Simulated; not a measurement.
# Zone-centre vibrations of HfO₂

HfO₂ (space group Fm3̄m, No. 225), a = 5.044 Å. Zone-centre modes computed with PBEsol from force constants that density-functional perturbation theory gave on 4 × 4 × 4 wavevectors, at the computed lattice constants. Each line is drawn with a width of 12 cm⁻¹, chosen for the plot; the lines are those of transverse modes, and the longitudinal ones of polar modes lie higher.

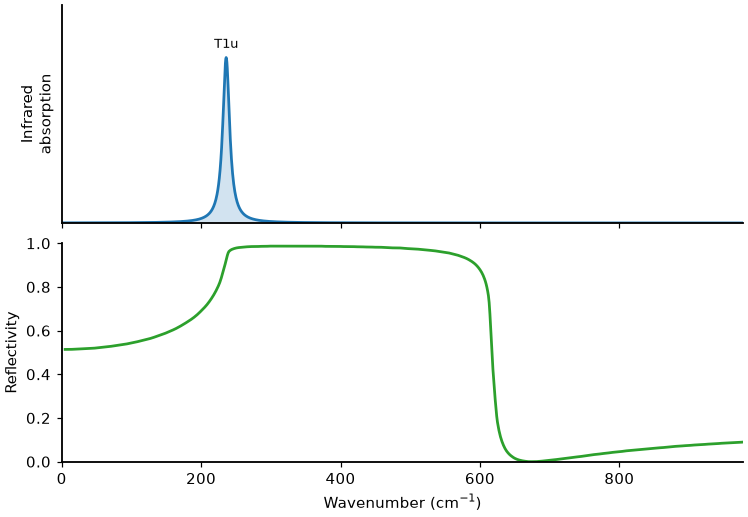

The primitive cell has three atoms, so there are 6 optical modes at the zone centre; they fall on two frequencies. Only the T1u mode at 236.0 cm⁻¹ shows in the infrared spectrum. The vibrations raise the dielectric constant from 5.38 (electrons alone) to 36.8. By the Lyddane–Sachs–Teller relation the longitudinal partner of the single infrared mode then lies at 617 cm⁻¹. More than 80 % of the light is reflected from about 225 to 610 cm⁻¹: the reststrahlen band. The reflectivity treats each mode as an oscillator whose damping is assumed to be 2 % of its frequency. Away from the zone centre this structure has imaginary frequencies with PBEsol, so it isn't stable at this level.

| frequency (cm⁻¹) | modes | symmetry | infrared (strongest = 100) |
| --- | --- | --- | --- |
| 236.0 | 3 | T1u | 100 |
| 580.0 | 3 | T2g | 0 |

Pure HfO₂ takes this form only at high temperature.

Run time: 3.3 min on 4 threads of Arm Neoverse N1, shared host (DFPT phonons, PBEsol, HfO2, 3 atoms, k-mesh 8×8×8, cutoff 420 eV, q-mesh 4×4×4).
